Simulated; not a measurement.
# The substitutional impurity Ni_C in C (Fd-3m) at charge +1, part 2 of 2

Wanted: the geometry of Ni_C at charge +1 in C (Fd-3m), and the states that it brings. We take a cell of 128 host atoms with 1 C taken out and 1 Ni put in.

Plane-wave PAW DFT, PBEsol; relaxation and single points of a defect supercell at fixed charge in a uniform background.

So far: The starting structure; Relaxation, PBEsol.

### 3. Single point on the relaxed structure

Level of this step: plane-wave PAW DFT, PBEsol; single point of a charged defect supercell on the structure relaxed with PBEsol; PAW set soft_1.

Defect states can disperse in a cell of this size, so the energy is taken again at a 2×2×2 shifted mesh, on the relaxed structure. This run also reports how far each state near the gap is spread, and the spin density at the nuclei.

The sampling is now a 2×2×2 shifted mesh.

Input file qp1_M1.point/input.yaml:

```yaml
crystal:
  checkpoint: "../qp1_M1.relax.run"
  host: checkpoint
total_charge: 1
basis:
  ecutwfc: 420
  xc_grid: 2
hamiltonian:
  xc: pbesol
  pseudopotentials: { kind: paw, paw: { folder: soft_1 }, xc_functional: pbe }
kpoints:
  mp_grid: { grid: [2, 2, 2], shift: [0.5, 0.5, 0.5] }
magnetization:
  spin_polarized: true
  initial_magnetization: 1
  spin_locking: { lock_magnetization: hard }
scf:
  occupations: { method: fermi_dirac, width: 0.01 }
  max_iter: 60
output:
  forces: true
  eigenvalues: true
  charged_corrections:
    epsilon: 5.87
    static_epsilon: 5.87
    defect_position: [0.5, 0.5, 0.5]
  eigenstates: { localisation: true }
  populations: true
  efg: {}
checkpoint:
  read: "../qp1_M1.relax.run"
  write: "../qp1_M1.point.run"
  compress: false
  write_wavefunctions: false
  write_every: 100000
```

Started as:

```sh
dft run input.yaml --threads 4 --pin off --max-ram 7536MiB --backend cpu --events-out ev --progress --plain --runs-dir out
```

Numbers of over 12 decimals in the logs are rounded to 6 here.

Output:

```text
[...]
crystal.checkpoint: the structure is that of <dir>, a `relax` run, at its step 10: its result, under pbesol at a charge of 1 e; 128 atoms read, 0 with a starting moment; crystal.structure_sha256 for this input is
[...]
Crystal: 128 atoms, lattice volume = 718.100 Å³
Basis set: ecut = 420 eV, 14163 PW (Γ), exchange–correlation on 144×144×144 points (8 copies of the dense FFT grid, shifted against one another)
Bands: 391, of which v1, the nominal top of the filled ones, is band 263 counted from 1 (262 counted from 0)
Symmetry: 1 space group operations
[...]
k-points: 4 of 8 (time reversal used)
[...]
Stability of the state it starts from, as read at its close in the collinear treatment: not read negative (Ritz values of 1 − χ₀K, real part plus size of imaginary part, from 0.82 to 1.1, by its mixing steps under no symmetry); [...]
Starting moments: Σ|m| = 1 μB on 128 of 128 sites; this step starts from the density that it was given
[...]
iter 1 solved again at ethr=5.06e-5 eV; its pass at ethr=3.10e-3 eV (dr2=2.66e-1 eV) is discarded
[...]
SCF iter  10: F=-37139.213249 eV  HF=-37139.213249 eV  |F-HF|=1.59e-8  |Δ(HF+E_count)|=   3.75e-9  Δρ=1.08e-6 (↑1.08e-6 ↓7.91e-7)  dr2=1.80e-8  dr2_m=4.88e-10  M=1.000 μB ∫|m|=1.056 μB  ethr=1.42e-11  ⟨swp⟩=3.0  Hψ=7360  notcnv=0
SCF 1 converged in 10 iterations: F = -37139.213249 eV  dr2 = 1.80e-8
[...]
SCF converged after 10 iterations
[...]
Magnetization: 1.0000 μB (263.0000 up, 262.0000 down)
Absolute magnetization: 1.0576 μB (∫|ρ↑−ρ↓|, with the PAW one-centre terms)
[...]
Per-site moments (μB) at R_I (Å): [(-4.69466842487271e-5, 0.634171), (0.000307617, 0.634177), (3.680156165263154e-5, 0.633894), [... 125 left out ...]
Free energy (F): -37139.213249 eV
[...]
Internal energy: -37139.213177 eV  (E = F + TS)
E sigma→0 (E₀):  -37139.213213 eV
Entropy (-TS):   -0.000072 eV (-0.001 meV/atom)
Fermi energy:    14.822929 (↑ 14.822930, ↓ 14.158558) eV
[...]
--- Forces (eV/Å), atoms counted from 1 ---
  atom   1  C      0.03413600     0.03402603     0.03377793
  atom   2  C     -0.03221051    -0.03223183    -0.03191225
  [... 51 atoms left out ...]
  atom  54  C      0.27761125     0.16281717     0.16415060
  atom  55  C      0.09714685    -0.22414455    -0.11226239
  [... 5 atoms left out ...]
  atom  61  C      0.09485377    -0.11023416    -0.22282322
  [... 16 atoms left out ...]
  atom  78  C      0.15889609     0.27240582     0.15927320
  [... 5 atoms left out ...]
  atom  84  C      0.14022530     0.14150181     0.25887336
  atom  85  Ni    -0.07490109    -0.07180882    -0.04817144
  atom  86  C     -0.07577289    -0.08171665    -0.13817713
  [... 4 atoms left out ...]
  atom  91  C     -0.21920860    -0.10876201     0.09696953
  [... 17 atoms left out ...]
  atom 109  C     -0.10836456     0.09343293    -0.22241715
  [... 5 atoms left out ...]
  atom 115  C     -0.10841703    -0.22128758     0.09649512
  [... 13 atoms left out ...]
  max |Σ_I F_I| component: 2.05e-5 eV/Å
--- PAW observables at the nuclei: V_zz in 10²¹ V/m², potentials from the cell's mean, atoms counted from 1 ---
  [... 106 lines on atoms farther from the defect left out ...]
  atom  54  C  V_zz =    +0.695477   η = 0.5149   by run symmetry: allowed
            electrostatic potential = -419.520133 V   contact ρ = 860.966672 e/Å³   contact ρ_s (e/Å³): all electrons +0.046357, valence +0.090845
  atom  55  C  V_zz =    -0.285053   η = 0.1885   by run symmetry: allowed
[...]
atom  61  C  V_zz =    -0.285659   η = 0.1612   by run symmetry: allowed
[...]
atom  78  C  V_zz =    +0.679022   η = 0.5404   by run symmetry: allowed
[...]
atom  84  C  V_zz =    +0.510746   η = 0.9429   by run symmetry: allowed
[...]
atom  85  Ni V_zz =    -9.297435   η = 0.1104   by run symmetry: allowed
[...]
atom  86  C  V_zz =    -0.828268   η = 0.0822   by run symmetry: allowed
[...]
atom  91  C  V_zz =    -0.286102   η = 0.1381   by run symmetry: allowed
[...]
atom 109  C  V_zz =    -0.285555   η = 0.1562   by run symmetry: allowed
[...]
atom 115  C  V_zz =    -0.286013   η = 0.1345   by run symmetry: allowed
[...]
--- Charged-cell corrections in eV (Makov–Payne, q = +1.000 e, ε = 5.870) ---
[...]
E_corr1          = +0.395605  (monopole, q²α_M/2εL)
[...]
--- Band table (eV; the first three rows and the last of 8) ---
[...]
[... further k-points left out ...]
--- Löwdin populations: 128 sites ---
  site symbol       q [e]    m [muB]
     0      C      3.9822    -0.0001
     1      C      3.9814     0.0005
  [... 51 atoms left out ...]
    53      C      4.0680     0.0649
    54      C      3.9924     0.0001
  [... 5 atoms left out ...]
    60      C      3.9926    -0.0010
  [... 16 atoms left out ...]
    77      C      4.0690     0.0676
  [... 5 atoms left out ...]
    83      C      4.0797     0.0968
    84     Ni     17.1703     0.2546
    85      C      4.1415     0.2909
  [... 4 atoms left out ...]
    90      C      3.9937    -0.0015
  [... 17 atoms left out ...]
   108      C      3.9927    -0.0012
  [... 5 atoms left out ...]
   114      C      3.9936    -0.0016
  [... 13 atoms left out ...]
  spilling = 0.003366 (of n_electrons = 525.000000)
```

It took 5.3 min on 4 threads of Arm Neoverse V1, shared host; peak memory 5.6 GiB; 20 min of CPU time.

Reading the cycles: dr2 is the Hartree energy of the density residual (eV), the measure of convergence; HF is the Harris–Foulkes estimate of the energy, which meets the free energy F at convergence.

Under PBEsol at a 2×2×2 shifted mesh the largest force component on this structure is 0.28 eV/Å, so it isn't at rest in these settings.

States next to the filling edge at the first k-point, on the run's own zero (eigenstates.tsv). The participation number counts the atoms that a state is spread over, of 128; bands count from 0.

```tsv
spin	band	energy (eV)	occupation	participation	largest share on	share
down	256	12.135	1.00	102.5	Ni85	0.02
down	257	12.404	1.00	115.5	Ni85	0.02
down	258	12.407	1.00	115.2	Ni85	0.02
down	259	12.870	1.00	113.6	Ni85	0.02
down	260	13.332	1.00	112.0	Ni85	0.02
down	261	13.333	1.00	111.8	Ni85	0.02
down	262	15.168	0.00	6.5	Ni85	0.29
down	263	15.447	0.00	7.2	Ni85	0.29
down	264	15.471	0.00	7.2	Ni85	0.29
down	265	18.273	0.00	120.2	C83	0.01
down	266	18.277	0.00	119.8	C125	0.01
up	257	12.392	1.00	115.8	Ni85	0.01
up	258	12.396	1.00	115.6	Ni85	0.02
up	259	12.851	1.00	111.3	Ni85	0.02
up	260	13.316	1.00	110.7	Ni85	0.02
up	261	13.319	1.00	110.7	Ni85	0.02
up	262	14.756	1.00	6.9	Ni85	0.27
up	263	15.284	0.00	7.6	Ni85	0.27
up	264	15.286	0.00	7.7	Ni85	0.27
up	265	18.268	0.00	120.2	C83	0.01
up	266	18.272	0.00	120.0	C125	0.01
up	267	18.290	0.00	118.0	C128	0.02
```

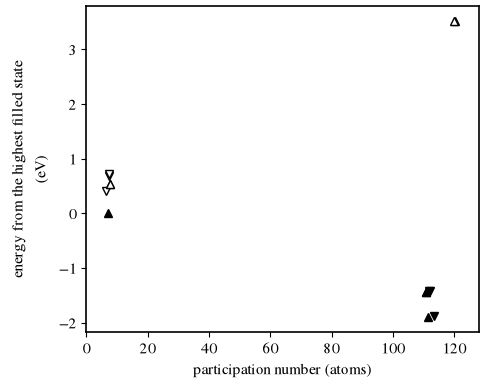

States next to the filling edge at the first k-point: energy against spread. Filled marks are occupied, open marks empty; triangles up and down are the spins.

Under PBEsol at the first k-point of a 2×2×2 shifted mesh, the highest filled state is spin up, spread over 7 of 128 atoms, and the lowest empty one, 0.41 eV above it, is spin down, spread over 6 of 128 atoms.

Valence electrons by atom (Löwdin), nearest atoms first, with the excess over far atoms of the same element, which can also hold differences between inequivalent host sites (the log counts sites from 0):

```tsv
atom	distance from the centre (Å)	electrons	excess
Ni85	0.06	17.170	-
C54	1.74	4.068	0.086
C84	1.74	4.080	0.098
C78	1.74	4.069	0.087
C86	1.82	4.141	0.160
C91	2.52	3.994	0.012
C115	2.52	3.994	0.012
C61	2.52	3.993	0.011
```

The largest moments in the atoms' spheres: Ni85 0.27, C86 0.11, C84 0.04, C78 0.03, C54 0.02, C88 0.01 μB.

Isotropic hyperfine couplings from the contact spin densities (Fermi contact term with core polarisation, no dipolar part), the largest:

```tsv
atom	isotope	distance from the centre (Å)	contact spin density (e/Å³)	A (MHz)
C88	13C	3.91	0.134	22.4
C86	13C	1.82	0.123	20.4
C94	13C	3.91	0.121	20.2
C118	13C	3.91	0.120	20.0
C82	13C	3.90	0.0764	12.7
Ni85	61Ni	0.06	-0.210	12.5
C84	13C	1.74	0.0671	11.2
C70	13C	3.90	0.0592	9.9
C22	13C	3.90	0.0575	9.6
C114	13C	3.89	0.0486	8.1
```

### 4. What came out

```yaml
charge: +1
total_moment: 1.00 μB, locked in the input
energy_gained_in_the_first_finished_relaxation_of_this_state_as_set_up: 12.67 eV, from the randomly displaced start
largest_displacement_from_the_ideal_sites: 0.28 Å
neighbours_of_ni85: C 1.75, C 1.76, C 1.76, C 1.76, C 2.50, C 2.50, C 2.52, C 2.52, C 2.52, C 2.53, C 2.53, C 2.53, C 2.53 Å
correction_by_place_levels_image_charge_and_alignment_pbesol: 0.51 eV
move_of_ni85_off_its_site: 0.06 Å
highest_filled_state_at_the_first_k_point: spin up, spread over 7 of 128 atoms
lowest_empty_state_at_the_first_k_point: 0.41 eV above it, spin down, spread over 6 of 128 atoms
```

In words: At charge +1 the cell relaxes by 12.67 eV from its start (a figure that depends in part on that start) in its first finished relaxation; after the last one (PBEsol) atoms stand up to 0.28 Å from the ideal sites; at the first k-point the highest filled state is spread over 7 of 128 atoms and the lowest empty one lies 0.41 eV above it. place-levels (PBEsol) holds charge +1 at 1 μB, and puts (+1/0) at 1.09 eV above the valence top, with a gap of 4.02 eV. The energy fell by 12.669 eV from the randomly displaced start; against the sites as typed, C86 ends farthest off, by 0.28 Å, once the mean shift is taken out. Against a neutral run at the same places, place-levels reads the difference in charge as narrow (1.26 Å where it is widest against the cell, wide from 1.42 Å); the carrier so read can be that of either run. Keep in mind: PBEsol makes the gap too small and tends to spread out bound carriers; force components of up to 0.28 eV/Å remain in a run at the final settings.

[Logs are printed without paths, hosts, clocks, repeated set-up lines and the standing remarks that a program may print on its own settings, such as how far it seeks lower states.]

[Hosts, paths, dates, database ids (printed as entryN), source tags and the programs' standing remarks are cut or masked in the printed files.]

[A defect's name tells the site on which it was built; relaxed atoms can leave that site.]

[For some hosts the program warned that the k-mesh of the response run may be too coarse for force constants and the static dielectric constant; such warnings are not shown here.]
